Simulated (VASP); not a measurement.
# Counting the atoms in a cell of Ta₃Sb

Ta₃Sb (space group Pm3̄n, No. 223), with a = 5.233 Å. This is the relaxed structure, by AM05 in VASP.

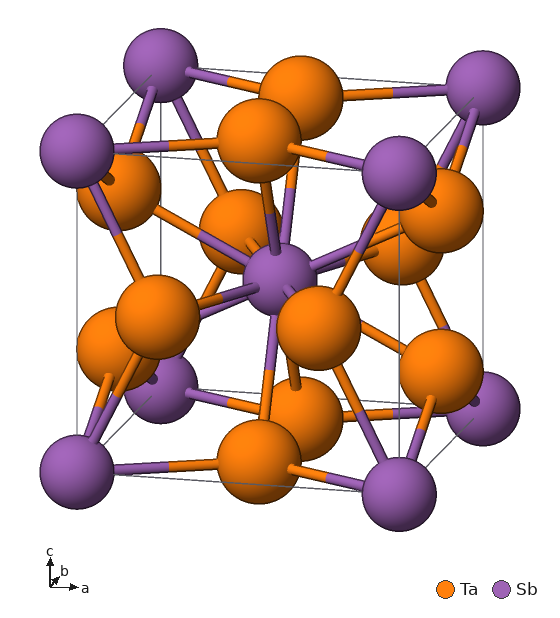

The picture shows more atoms than one cell owns: a corner is shared by eight cells, an edge by four and a face by two. That gives:

| element | place | drawn | share of each | atoms |
| --- | --- | --- | --- | --- |
| Ta | on a face | 12 | 1/2 | 6 |
| Sb | at a corner | 8 | 1/8 | 1 |
| Sb | inside | 1 | 1 | 1 |

So the cell holds 6 Ta and 2 Sb, which is two formula units of Ta₃Sb.

Its volume is 143.29 Å³ and the atoms in it weigh 1329.21 u, so the density is 1329.21 × 1.6605 / 143.29 = 15.40 g/cm³.

Run time: 71 s on 8 MPI ranks of Intel Xeon Platinum 8488C (Sapphire Rapids), shared host (VASP, cell relaxation, AM05, Ta3Sb, 8 atoms, k-mesh 4×4×4, cutoff 520 eV).
